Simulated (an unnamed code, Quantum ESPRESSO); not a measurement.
# VH (Fm-3m): faulty phonon inputs

Wanted: the program's answer to mistakes in the inputs for VH (Fm-3m).

Calculated with Quantum ESPRESSO 7.5; DFT PBEsol, scalar-relativistic, plane waves, PseudoDojo norm-conserving pseudopotentials.

### 1. Starting point

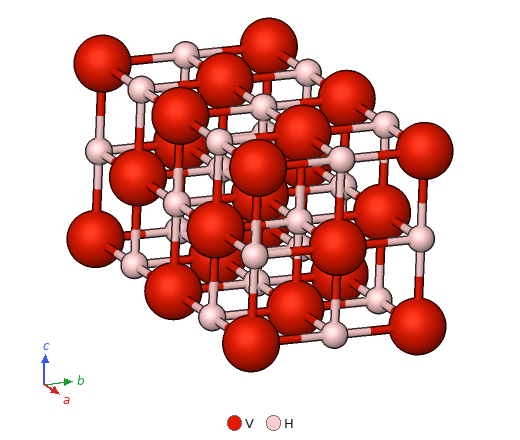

The cell as given, slightly off an axis (vanadium red, hydrogen pink). 2×1×1 cells are drawn. This picture shows the conventional cell, with its axes. Some periodic images of atoms are drawn too.

### 2. Ground state

The response is built on this ground state, so it is converged far tighter than an energy would need. Occupations are smeared.

Input file scf.in:

```
&CONTROL
  calculation = 'scf'
  prefix      = 'x'
  outdir      = './tmp'
  pseudo_dir  = './pseudo'
  tprnfor     = .true.
  tstress     = .true.
/
&SYSTEM
  ibrav       = 2
  celldm(1)   = 7.37149833
  nat         = 2
  ntyp        = 2
  ecutwfc     = 84.0
  occupations = 'smearing'
  smearing    = 'mv'
  degauss     = 0.02
/
&ELECTRONS
  conv_thr         = 1.0d-12
  mixing_beta      = 0.7
  electron_maxstep = 100
/
ATOMIC_SPECIES
 V      50.9415  V.upf
 H       1.0080  H.upf
ATOMIC_POSITIONS crystal
 V      0.000000000   0.000000000   0.000000000
 H      0.500000000   0.500000000   0.500000000
K_POINTS automatic
 16 16 16 0 0 0
```

On the command line:

```
> OMP_NUM_THREADS=1 mpirun -n 4 pw.x -nk 4 -in scf.in > scf.out
```

Output:

```text
[banners, grids, parts of the stress and lines that vanish by symmetry left out]
Program PWSCF v.7.5
     bravais-lattice index     =            2
     lattice parameter (alat)  =       7.3715  a.u.
[...]
kinetic-energy cutoff     =      84.0000  Ry
     charge density cutoff     =     336.0000  Ry
     scf convergence threshold =      1.0E-12
[...]
Exchange-correlation= PBESOL
                           (   1   4  10   8   0   0   0)
[...]
48 Sym. Ops., with inversion, found
[...]
number of k points=   145  Marzari-Vanderbilt smearing, width (Ry)=  0.0200
[...]
End of self-consistent calculation
[...]
the Fermi energy is    16.5222 ev
!    total energy              =    -148.62906196 Ry
[...]
convergence has been achieved in   9 iterations
[...]
atom    1 type  1   force =     0.00000000    0.00000000    0.00000000
     atom    2 type  2   force =     0.00000000    0.00000000    0.00000000
     Total force =     0.000000     Total SCF correction =     0.000000
[...]
total   stress  (Ry/bohr**3)                   (kbar)     P=        0.36
[...]
XML data file, charge density, pseudopotentials, collected wavefunctions

   JOB DONE.
```

It took 7.1 s on 4 MPI ranks of Arm Neoverse V1, shared host; 28 s of CPU time.

This step gave:

* volume per atom: 7.420 Å³
* pressure: 0.036 GPa

The cell stands at 0.036 GPa, close enough for phonons.

### 3. Zone-centre response

At q = 0 one unit cell holds all displacements; symmetry groups them into irreducible representations that are solved one by one. With smeared occupations no response to a homogeneous field can be asked.

Input file ph.in:

```
phonons
&INPUTPH
  prefix       = 'x'
  outdir       = './tmp'
  fildyn       = 'g.dyn'
  tr2_ph       = 1.0d-18
  alpha_mix(1) = 0.4
  nmix_ph      = 8
/
0.000000000 0.000000000 0.000000000
```

On the command line:

```
> OMP_NUM_THREADS=1 mpirun -n 4 ph.x -nk 4 -in ph.in > ph.out
```

Output:

```text
[banners, grids, parts of the stress and lines that vanish by symmetry left out]
[banner, memory and clock lines left out]
Program PHONON v.7.5

     ./tmp/x.save/

     IMPORTANT: XC functional enforced from input :
     Exchange-correlation= PBESOL
                           (   1   4  10   8   0   0   0)
     Any further DFT definition will be discarded
     Please, verify this is what you really want

     G-vector sticks info

     Reading collected, re-writing distributed wavefunctions in ./tmp/

     Number and degeneracy of irreps per q-point
       N         xq(1)         xq(2)         xq(3)   N irreps
       1   0.000000000   0.000000000   0.000000000       2
        3   3

     Calculation of q =    0.0000000   0.0000000   0.0000000

     phonons

     bravais-lattice index     =            2
     lattice parameter (alat)  =       7.3715  a.u.
     unit-cell volume          =     100.1399 (a.u.)^3
     number of atoms/cell      =            2
     number of atomic types    =            2
     kinetic-energy cut-off    =      84.0000  Ry
     charge density cut-off    =     336.0000  Ry
     convergence threshold     =      1.0E-18
     beta                      =       0.4000
     number of iterations used =            8
     Exchange-correlation= PBESOL
                           (   1   4  10   8   0   0   0)

     celldm(1)=    7.37150  celldm(2)=    0.00000  celldm(3)=    0.00000
     celldm(4)=    0.00000  celldm(5)=    0.00000  celldm(6)=    0.00000

     crystal axes: (cart. coord. in units of alat)
               a(1) = ( -0.5000  0.0000  0.5000 )
               a(2) = (  0.0000  0.5000  0.5000 )
               a(3) = ( -0.5000  0.5000  0.0000 )

     reciprocal axes: (cart. coord. in units 2 pi/alat)
               b(1) = ( -1.0000 -1.0000  1.0000 )
               b(2) = (  1.0000  1.0000  1.0000 )
               b(3) = ( -1.0000  1.0000 -1.0000 )

     Atoms inside the unit cell:

     Cartesian axes

     site n.  atom      mass           positions (alat units)
        1  V      50.9415   tau(    1) = (    0.00000    0.00000    0.00000  )
        2  H       1.0080   tau(    2) = (   -0.50000    0.50000    0.50000  )

     Computing dynamical matrix for
                    q = (   0.0000000   0.0000000   0.0000000 )

     49 Sym.Ops. (with q -> -q+G )

     G cutoff =  462.4780  (  10417 G-vectors)     FFT grid: ( 32, 32, 32)

     number of k points=   145  Marzari-Vanderbilt smearing, width (Ry)=  0.0200

     PseudoPot. # 1 for V  read from file:
     ./pseudo/V.upf
     Pseudo is Norm-conserving + core correction, Zval = 13.0
     Using radial grid of 1536 points,  6 beta functions with:
                l(1) =   0
                l(2) =   0
                l(3) =   1
                l(4) =   1
                l(5) =   2
                l(6) =   2

     PseudoPot. # 2 for H  read from file:
     ./pseudo/H.upf
     Pseudo is Norm-conserving, Zval =  1.0
     Using radial grid of 1180 points,  3 beta functions with:
                l(1) =   0
                l(2) =   0
                l(3) =   1

     Mode symmetry, O_h (m-3m)  point group:

     Atomic displacements:
     There are    2 irreducible representations

     Representation     1      3 modes -  To be done

     Representation     2      3 modes -  To be done

     Alpha used in Ewald sum =   2.8000

     Representation #   1 modes #   1   2   3

     Self-consistent Calculation
      thresh= 1.000E-02 alpha_mix =  0.400 |ddv_scf|^2 =  1.482E-08
      thresh= 1.217E-05 alpha_mix =  0.400 |ddv_scf|^2 =  3.308E-09
      thresh= 5.752E-06 alpha_mix =  0.400 |ddv_scf|^2 =  4.152E-11
      thresh= 6.444E-07 alpha_mix =  0.400 |ddv_scf|^2 =  1.035E-12
      thresh= 1.018E-07 alpha_mix =  0.400 |ddv_scf|^2 =  9.550E-14
      thresh= 3.090E-08 alpha_mix =  0.400 |ddv_scf|^2 =  1.311E-15
      thresh= 3.621E-09 alpha_mix =  0.400 |ddv_scf|^2 =  6.207E-18
      thresh= 2.491E-10 alpha_mix =  0.400 |ddv_scf|^2 =  6.303E-19

     End of self-consistent calculation

     Convergence has been achieved

     Representation #   2 modes #   4   5   6

     Self-consistent Calculation
      thresh= 1.000E-02 alpha_mix =  0.400 |ddv_scf|^2 =  8.758E-06
      thresh= 2.959E-04 alpha_mix =  0.400 |ddv_scf|^2 =  7.777E-07
      thresh= 8.819E-05 alpha_mix =  0.400 |ddv_scf|^2 =  1.055E-08
      thresh= 1.027E-05 alpha_mix =  0.400 |ddv_scf|^2 =  9.873E-11
      thresh= 9.936E-07 alpha_mix =  0.400 |ddv_scf|^2 =  1.456E-11
      thresh= 3.816E-07 alpha_mix =  0.400 |ddv_scf|^2 =  2.863E-13
      thresh= 5.351E-08 alpha_mix =  0.400 |ddv_scf|^2 =  3.757E-16
      thresh= 1.938E-09 alpha_mix =  0.400 |ddv_scf|^2 =  1.166E-16
      thresh= 1.080E-09 alpha_mix =  0.400 |ddv_scf|^2 =  1.348E-19

     End of self-consistent calculation

     Convergence has been achieved

     Number of q in the star =    1
     List of q in the star:
          1   0.000000000   0.000000000   0.000000000

     Diagonalizing the dynamical matrix

     q = (    0.000000000   0.000000000   0.000000000 )

 **************************************************************************
     freq (    1) =      -0.957933 [THz] =     -31.953218 [cm-1]
     freq (    2) =      -0.957933 [THz] =     -31.953218 [cm-1]
     freq (    3) =      -0.957933 [THz] =     -31.953218 [cm-1]
     freq (    4) =      31.257583 [THz] =    1042.640738 [cm-1]
     freq (    5) =      31.257583 [THz] =    1042.640738 [cm-1]
     freq (    6) =      31.257583 [THz] =    1042.640738 [cm-1]
 **************************************************************************

     Mode symmetry, O_h (m-3m)  point group:

     freq (   1-   3) =        -32.0  [cm-1]   --> T_1u G_15  G_4- I
     freq (   4-   6) =       1042.6  [cm-1]   --> T_1u G_15  G_4- I
```

Elapsed: 96 s, on 4 MPI ranks.

Numbers from this step:

* largest acoustic frequency at the zone centre before the sum rule: -31.95 cm⁻¹
* highest optical zone-centre mode (no LO-TO term): 1043 cm⁻¹
* lowest optical zone-centre mode: 1043 cm⁻¹

Optical modes; normalised displacements of the dynamical-matrix file. Modes at Γ, with each element's share of the kinetic energy:

| mode | frequency (cm⁻¹) | symmetry | V % | H % |
| --- | --- | --- | --- | --- |
| 1 | 1042.6 | T1u | 2 | 98 |
| 2 | 1042.6 | T1u | 2 | 98 |
| 3 | 1042.6 | T1u | 2 | 98 |

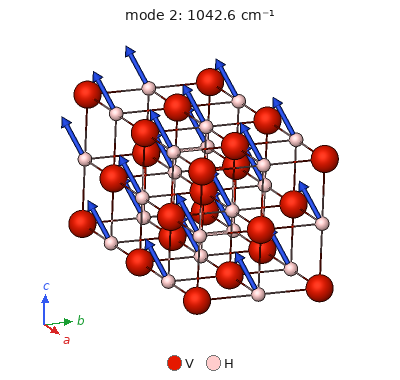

Displacement patterns of mode 2 at Γ; arrows are exaggerated. 2×1×1 conventional cells are drawn. Some periodic images of atoms are drawn too.

The acoustic modes at Γ come out as far as 31.9 cm⁻¹ from zero, where they should vanish, a sizeable error of basis and grid or of the response kernel of this functional.

### 4. Ground state: a misspelt card

Edit scf.in of step 2 so:

```diff
@@ -19,5 +19,5 @@
 &ELECTRONS
-  conv_thr         = 1.0d-12
+  conv_thr         = 1.0d-10
   mixing_beta      = 0.7
-  electron_maxstep = 100
+  electron_maxstep = 60
 /
@@ -26,3 +26,3 @@
  H       1.0080  H.upf
-ATOMIC_POSITIONS crystal
+ATOMIC_POSITION crystal
  V      0.000000000   0.000000000   0.000000000
```

On the command line:

```
> OMP_NUM_THREADS=1 mpirun -n 4 pw.x -nk 4 -in scf.in > scf.out
```

Output:

```text
[banner, memory and clock lines left out]
Program PWSCF v.7.5

Warning: card ATOMIC_POSITION CRYSTAL ignored
Warning: card  V      0.000000000   0.000000000   0.000000000 ignored
Warning: card  H      0.500000000   0.500000000   0.500000000 ignored

 %%%%%%%%%%%%%%%%%%%%%%%%%%%%%%%%%%%%%%%%%%%%%%%%%%%%%%%%%%%%%%%%%%%%%%%%%%%%%%
     Error in routine pos_iosys (1):
     atomic position info missing
 %%%%%%%%%%%%%%%%%%%%%%%%%%%%%%%%%%%%%%%%%%%%%%%%%%%%%%%%%%%%%%%%%%%%%%%%%%%%%%

     stopping ...
[abort message of the MPI launcher left out]
[abort message of the MPI launcher left out]

```

Elapsed: 0.53 s, on 4 MPI ranks.

The program refused the input: “Error in routine pos_iosys (1): atomic position info missing”.

The fault: a misspelt card.

Card names are matched letter by letter.

### 5. Outcome

```json
{
 "A misspelt card (pw.x)": "refused: Error in routine pos_iosys (1): atomic position info missing"
}
```

**Reading.** An error message ends the chain for a misspelt card.

[Host names and launcher messages were left out of these logs when they were recorded.]

[Logs are printed without paths, hosts, clocks, repeated set-up lines and the standing remarks that a program may print on its own settings, such as how far it seeks lower states.]

[Hosts, paths, dates, database ids (printed as entryN), source tags and the programs' standing remarks are cut or masked in the printed files.]
